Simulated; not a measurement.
## Electronic structure of YN in real space

```
Y N
1.0
     4.85933    0.00000    0.00000
     0.00000    4.85933    0.00000
     0.00000    0.00000    4.85933
Y N
4 4
Cartesian
  2.4297 0.0000 2.4297
  0.0000 0.0000 0.0000
  0.0000 2.4297 2.4297
  2.4297 2.4297 0.0000
  0.0000 0.0000 2.4297
  2.4297 0.0000 0.0000
  2.4297 2.4297 2.4297
  0.0000 2.4297 0.0000
```

Space group Fm-3m; computed pressure about 4 GPa in this cell.

Method: DFT, r2SCAN, PAW with the program's default frozen-core files, scalar-relativistic; relaxation of cell and atoms.

In a PAW calculation such maps are meaningful between the atoms, not at the nuclei.

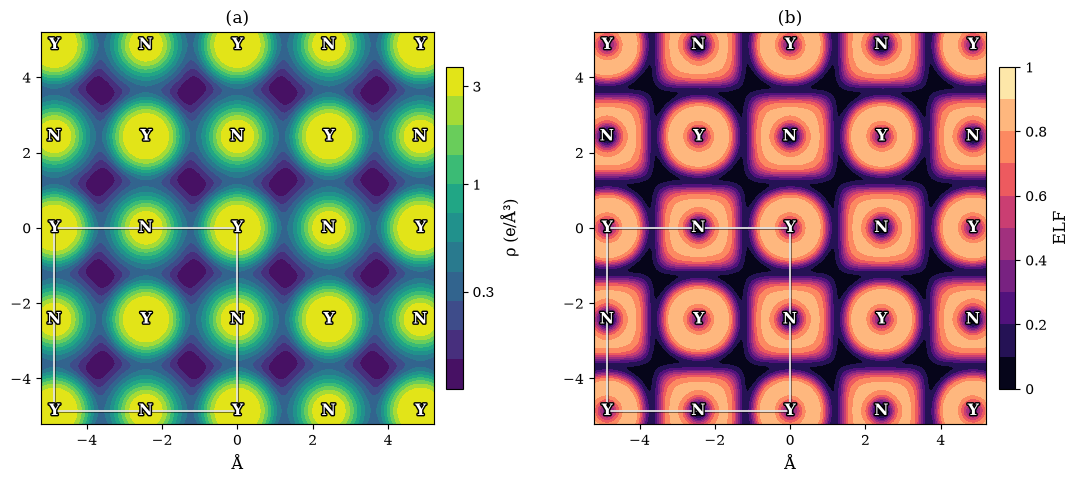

Figure 1. (a) valence electron density; (b) electron localisation function on the (100) plane of the conventional cell.

Question: Interpret the plot.

Answer: The plane passes through Y and N nuclei.
Y–N (2.43 Å): ρ at the midpoint is about 0.35 e/Å³; the ELF peaks at about 0.80 in the valence shell of N, 0.7 Å from its nucleus, and drops to about 0.15 between the two atoms: an ionic contact with no shared pair.
Between the atoms the lowest density in this plane is 0.1 e/Å³.
The features right at Y lie inside the PAW spheres, where the map follows smoothed inner orbitals and isn't to be read closely.

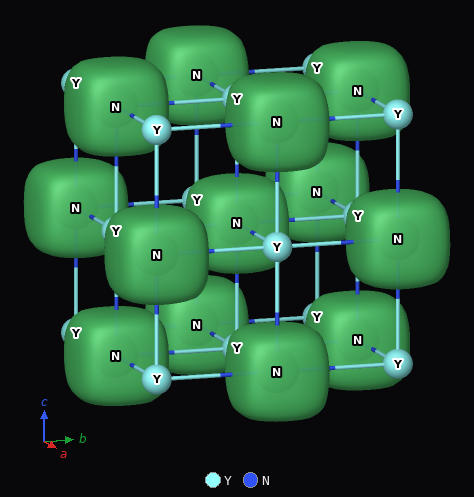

Figure 2. Isosurface of the ELF at 0.65 (green), seen slightly off an axis. Core shells and regions of very low density are left out. Sticks mark near contacts.

Question: Describe the localisation domains.

Answer: The ELF exceeds this value in four regions wrapped around N (the valence shell of each), counted in one cell of 8 atoms. Any copies at cell faces, edges or corners count once.

Question: Does the calculation give a band gap?

Answer: It is gapped, with a Kohn–Sham gap of 0.54 eV on the k-point mesh, an upper bound to the gap of this method.

Time and hardware: the r2SCAN relaxation behind this (2 atoms in its input) needed 4.8 s of wall time on one thread of Intel Xeon 6975P-C (Granite Rapids), with a peak memory of 0.42 GiB. The command was `dft run input.yaml --threads 1 --pin off --max-ram 3072MiB --backend cpu --events-out ev --progress --plain --runs-dir out`. The host was shared with other jobs. The program was a development build.
